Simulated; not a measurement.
# How the lattice of Hf takes up heat

Hf, cubic, space group Fm3̄m (No. 225), with a = 4.357 Å. The phonons behind the curve were computed with LDA from force constants that density-functional perturbation theory gave on 4 × 4 × 4 wavevectors (a plane-wave cutoff of 420 eV and 12 × 12 × 12 k-points).

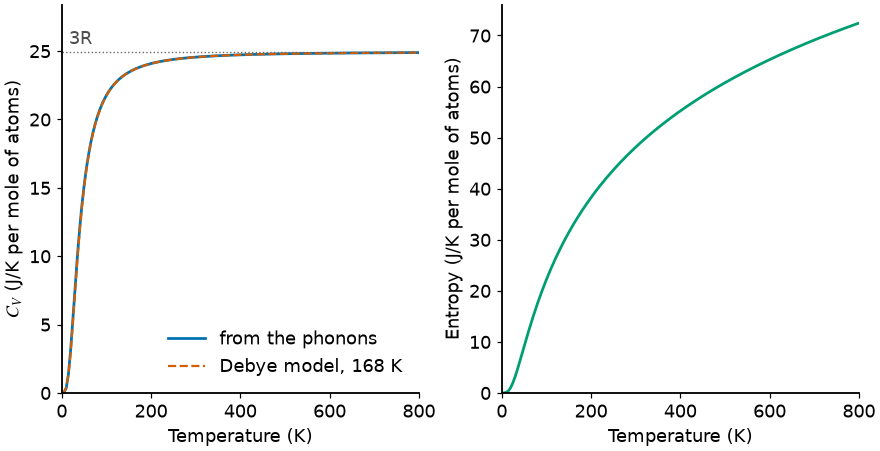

At 300 K the heat capacity is 24.6 J/K per mole of atoms, 98 % of the classical 3R = 24.9. Half of 3R is reached at 41 K and 90 % at 114 K. The highest phonon frequency is 141 cm⁻¹, which corresponds to 203 K: far below that temperature the stiffest modes are hardly excited. The dashed line is a Debye model with 168 K, taken from the second moment of the spectrum. It departs most near 30 K, where it is 0.2 J/K lower than the sum over the computed modes. The vibrational entropy at 300 K is 48.1 J/K per mole of atoms. All of this is harmonic, at constant volume.

This is not the usual form of Hf, which has the space group P6₃/mmc.

Run time: 87 s on 4 threads of Arm Neoverse V1, shared host (DFPT phonons, LDA, Hf, 1 atom, k-mesh 12×12×12, cutoff 420 eV, q-mesh 4×4×4).
